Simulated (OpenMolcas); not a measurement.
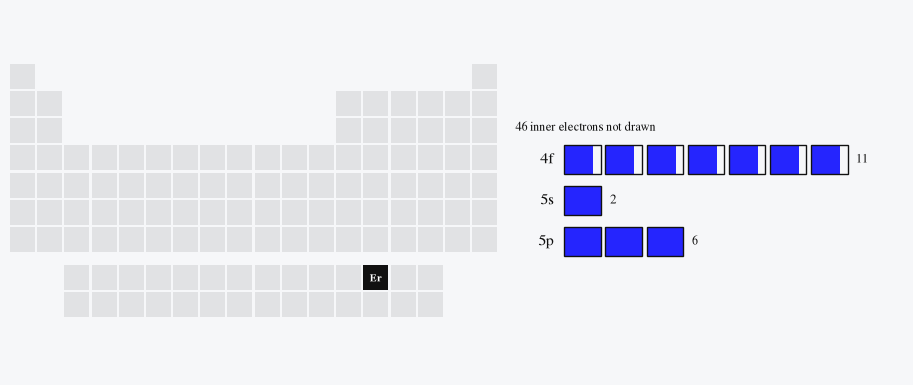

*Left, the place of erbium in the periodic table; right, the outer shells of the leading configuration of the lowest level: a box for each of the 2l + 1 orbitals, shaded by the share of the shell that is filled, with the electron count at the right.*

# Run report: Er³⁺, multiconfigurational calculation (part 1 of 2)

Er³⁺, among 6 point charges of −0.5 e at 2.9 Å, octahedron (Oh), whose field is part of the energies. Computed at this level: state-averaged CASSCF, active space 11 electrons in the shell 4f, basis ANO-RCC-VTZP, DKH2 scalar Hamiltonian, spin-orbit coupling by RASSI with atomic mean-field integrals (OpenMolcas).

## Input
```
&GATEWAY
Coord
1

Er 0.0 0.0 0.0
Basis=ANO-RCC-VTZP
Group=XYZ
NoMove
AngMom=0.0 0.0 0.0
AMFI
XField
3 Angstrom 0
2.900000 0.000000 0.000000 -0.500000
0.000000 2.900000 0.000000 -0.500000
0.000000 0.000000 2.900000 -0.500000
&SEWARD
&RASSCF
FileOrb=start.orb
Symmetry=2
Spin=4
nActEl=11 0 0
Inactive=15 12
Ras2=0 7
CIRoot=35 35 1
SDav=35
CIMx=300
Iter=120 100
PrWF=0.3
OrbListing=Nothing
MaxOrb=0
>>> COPY $Project.JobIph JOB001
&RASSCF
FileOrb=start.orb
Symmetry=2
Spin=2
nActEl=11 0 0
Inactive=15 12
Ras2=0 7
CIRoot=112 112 1
SDav=112
CIMx=300
Iter=120 100
PrWF=0.3
OrbListing=Nothing
MaxOrb=0
CIOnly
>>> COPY $Project.JobIph JOB002
&RASSI
NrOfJobIphs=2 30 56
1 2 3 4 5 6 7 8 9 10 11 12 13 14 15 16 17 18 19 20 21 22 23 24 25 26 27
28 29 30
1 2 3 4 5 6 7 8 9 10 11 12 13 14 15 16 17 18 19 20 21 22 23 24 25 26 27
28 29 30 31 32 33 34 35 36 37 38 39 40 41 42 43 44 45 46 47 48 49 50 51
52 53 54 55 56
IphNames
JOB001
JOB002
EJob
SpinOrbit
DIPRint=1.0
SOCoupling=1000.0
Subsets=2
Property=9
'ANGMOM' 1 'ANGMOM' 2 'ANGMOM' 3 'MLTPL  1' 1 'MLTPL  1' 2 'MLTPL  1' 3
'AMFI' 1 'AMFI' 2 'AMFI' 3
SOProperty=3
'ANGMOM' 1 'ANGMOM' 2 'ANGMOM' 3
```

The file start.orb holds starting orbitals from an earlier step. A driver script formed the levels outside the program, from RASSI's spin-orbit matrix and the active-space energies, averaged over the components of each term or state.

Hardware: 1 thread of Arm Neoverse V2, 256 GiB of memory available, shared host.

Command:
```bash
OMP_NUM_THREADS=1 MOLCAS_MEM=2252 MOLCAS_PROJECT=a pymolcas a.inp > a.log  # once for each step of the input, in one work folder
```

## The program's output (extracts)
```
--- SEWARD ---
Basis set label: ER.ANO-RCC...8S7P5D3F2G1H.

      Electronic valence basis set:
      ------------------
      Associated Effective Charge  68.000000 au
      Associated Actual Charge     68.000000 au
      Nuclear Model: Point charge

      Shell  nPrim  nBasis  Cartesian Spherical Contaminant
         s      25       8        X
         p      22       7        X
         d      15       5                 X
         f      11       3                 X
         g       4       2                 X
         h       2       1                 X
                  Relativistic Douglas-Kroll-Hess integrals:
                    - DKH order of Hamiltonian: 2
                    - DKH order of Properties : 0
                  Atomic mean-field integrals
--- RASSCF ---
Wave function specifications:
      -----------------------------

      Number of closed shell electrons          54
      Number of electrons in active shells      11
      Max number of holes in RAS1 space          0
      Max nr of electrons in RAS3 space          0
      Number of inactive orbitals               27
      Number of active orbitals                  7
      Number of secondary orbitals              70
      Spin quantum number                      1.5
      State symmetry                             2
Orbital specifications:
      -----------------------

      Symmetry species                           1   2
                                                ag  au
      Frozen orbitals                            0   0
      Inactive orbitals                         15  12
      Active orbitals                            0   7
      RAS1 orbitals                              0   0
      RAS2 orbitals                              0   7
      RAS3 orbitals                              0   0
      Secondary orbitals                        36  34
      Deleted orbitals                           0   0
      Number of basis functions                 51  53
      Number of CSFs                            35
      Number of root(s) required                35
      Iter CI   SX   CI       RASSCF       Energy    max ROT     max BLB   max BLB  Level Ln srch  Step   QN
          iter iter root      energy       change     param      element    value   shift minimum  type update
 Nr of preliminary CI iterations:   1
      Total energies have been shifted. Add               -13000.00 au
        1   1   11    0   -74.35408859    0.00E+00  -7.30E-02   16  32 2  3.66E-01*  0.00   0.00    SX    NO
        2   1   12    0   -74.38562954   -3.15E-02*  7.47E-02   14  30 2 -3.68E-01*  0.00   0.00    SX    NO
        3   1   10    0   -74.34484565    4.08E-02*  7.79E-02   14  30 2  4.44E-01*  0.00   0.00    SX    NO
        4   1   12    0   -74.33806620    6.78E-03* -8.29E-02   14  30 2 -4.26E-01*  0.00   0.00    SX    NO
        5   1   10    0   -74.29803334    4.00E-02* -4.42E-02   14  30 2  5.02E-01*  0.00   0.48    SX   YES
        6   1    9    0   -74.51755277   -2.20E-01* -2.94E-03   14  37 2  2.92E-02*  0.00   0.96    QN   YES
        7   1    8    0   -74.51844753   -8.95E-04* -8.15E-04   14  30 2  3.15E-03*  0.00   1.04    QN   YES
        8   1    8    0   -74.51847148   -2.40E-05* -1.15E-04   15  18 1 -7.20E-04*  0.00   0.97    QN   YES
        9   1    7    0   -74.51847222   -7.36E-07* -1.45E-05   12  25 2 -1.14E-04*  0.00   0.91    QN   YES
       10   1    4    0   -74.51847223   -1.27E-08*  8.83E-07    9  18 1  6.37E-06   0.00   1.02    QN   YES
       11   1    2    0   -74.51847223   -2.00E-11  -7.54E-08   15  16 1 -3.96E-07   0.00   1.11    QN   YES
      Convergence after 11 iterations
       12   1    2    0   -74.51847223   -5.46E-12  -7.54E-08   15  16 1 -4.38E-08   0.00   1.11    QN   YES
      Natural orbitals and occupation numbers for root  1
      sym 2:   1.503703   1.792788   1.565368   1.503703   1.565368   1.565368   1.503703
      Natural orbitals and occupation numbers for root  2
      sym 2:   1.486229   1.811161   1.907917   1.402796   1.207434   1.554246   1.630218
      Natural orbitals and occupation numbers for root  3
      sym 2:   1.198812   1.329008   1.445451   1.969570   1.573453   1.805169   1.678537
::    RASSCF root number  1 Total energy: -13074.60192691
::    RASSCF root number  2 Total energy: -13074.60191170
::    RASSCF root number  3 Total energy: -13074.60191170
::    RASSCF root number  4 Total energy: -13074.60191170
::    RASSCF root number  5 Total energy: -13074.60189809
::    RASSCF root number  6 Total energy: -13074.60189809
::    RASSCF root number  7 Total energy: -13074.60189809
::    RASSCF root number  8 Total energy: -13074.60181222
::    RASSCF root number  9 Total energy: -13074.60180752
::    RASSCF root number 10 Total energy: -13074.60180752
::    RASSCF root number 11 Total energy: -13074.60180752
::    RASSCF root number 12 Total energy: -13074.60180555
::    RASSCF root number 13 Total energy: -13074.60180555
::    RASSCF root number 14 Total energy: -13074.51857663
::    RASSCF root number 15 Total energy: -13074.51849372
::    RASSCF root number 16 Total energy: -13074.51849372
::    RASSCF root number 17 Total energy: -13074.51849372
::    RASSCF root number 18 Total energy: -13074.51847275
::    RASSCF root number 19 Total energy: -13074.51841596
::    RASSCF root number 20 Total energy: -13074.51841596
::    RASSCF root number 21 Total energy: -13074.51841596
::    RASSCF root number 22 Total energy: -13074.47095912
::    RASSCF root number 23 Total energy: -13074.47088610
::    RASSCF root number 24 Total energy: -13074.47088610
::    RASSCF root number 25 Total energy: -13074.47088610
::    RASSCF root number 26 Total energy: -13074.47083362
::    RASSCF root number 27 Total energy: -13074.47083362
::    RASSCF root number 28 Total energy: -13074.47070145
::    RASSCF root number 29 Total energy: -13074.47070145
::    RASSCF root number 30 Total energy: -13074.47070145
--- RASSCF ---
Wave function specifications:
      -----------------------------

      Number of closed shell electrons          54
      Number of electrons in active shells      11
      Max number of holes in RAS1 space          0
      Max nr of electrons in RAS3 space          0
      Number of inactive orbitals               27
      Number of active orbitals                  7
      Number of secondary orbitals              70
      Spin quantum number                      0.5
      State symmetry                             2
Orbital specifications:
      -----------------------

      Symmetry species                           1   2
                                                ag  au
      Frozen orbitals                            0   0
      Inactive orbitals                         15  12
      Active orbitals                            0   7
      RAS1 orbitals                              0   0
      RAS2 orbitals                              0   7
      RAS3 orbitals                              0   0
      Secondary orbitals                        36  34
      Deleted orbitals                           0   0
      Number of basis functions                 51  53
      Number of CSFs                           112
      Number of root(s) required               112
      Iter CI   SX   CI       RASSCF       Energy    max ROT     max BLB   max BLB  Level Ln srch  Step   QN
          iter iter root      energy       change     param      element    value   shift minimum  type update
 Nr of preliminary CI iterations:   1
        1   1    0    0-13074.39243668    0.00E+00   0.00E+00   15  31 2 -8.94E-03*  0.00   0.00    SX    NO
      Natural orbitals and occupation numbers for root  1
      sym 2:   1.602399   1.527155   1.578921   1.556548   1.599140   1.574137   1.561699
      Natural orbitals and occupation numbers for root  2
      sym 2:   1.524169   1.584289   1.593811   1.560308   1.597563   1.556590   1.583270
      Natural orbitals and occupation numbers for root  3
      sym 2:   1.590690   1.583196   1.524341   1.599149   1.555516   1.585995   1.561112
::    RASSCF root number  1 Total energy: -13074.51983608
::    RASSCF root number  2 Total energy: -13074.51983608
::    RASSCF root number  3 Total energy: -13074.51983608
::    RASSCF root number  4 Total energy: -13074.51982980
::    RASSCF root number  5 Total energy: -13074.51982980
::    RASSCF root number  6 Total energy: -13074.51982980
::    RASSCF root number  7 Total energy: -13074.51981960
::    RASSCF root number  8 Total energy: -13074.51981960
::    RASSCF root number  9 Total energy: -13074.51981701
::    RASSCF root number 10 Total energy: -13074.51981701
::    RASSCF root number 11 Total energy: -13074.51981701
::    RASSCF root number 12 Total energy: -13074.49265794
::    RASSCF root number 13 Total energy: -13074.49264554
::    RASSCF root number 14 Total energy: -13074.49264554
::    RASSCF root number 15 Total energy: -13074.49264554
::    RASSCF root number 16 Total energy: -13074.49263690
::    RASSCF root number 17 Total energy: -13074.49263690
::    RASSCF root number 18 Total energy: -13074.49260803
::    RASSCF root number 19 Total energy: -13074.49260803
::    RASSCF root number 20 Total energy: -13074.49260803
::    RASSCF root number 21 Total energy: -13074.47815214
::    RASSCF root number 22 Total energy: -13074.47815214
::    RASSCF root number 23 Total energy: -13074.47815214
::    RASSCF root number 24 Total energy: -13074.47812970
::    RASSCF root number 25 Total energy: -13074.47812970
::    RASSCF root number 26 Total energy: -13074.47811571
::    RASSCF root number 27 Total energy: -13074.47811571
::    RASSCF root number 28 Total energy: -13074.47811571
::    RASSCF root number 29 Total energy: -13074.47809045
::    RASSCF root number 30 Total energy: -13074.47801715
```

(Continued in part 2.) Outcome of the run: converged.

Timing: the OpenMolcas run behind this took 24 s (wall time) on one thread of Arm Neoverse V2. The machine was shared with other jobs, which can slow a run.
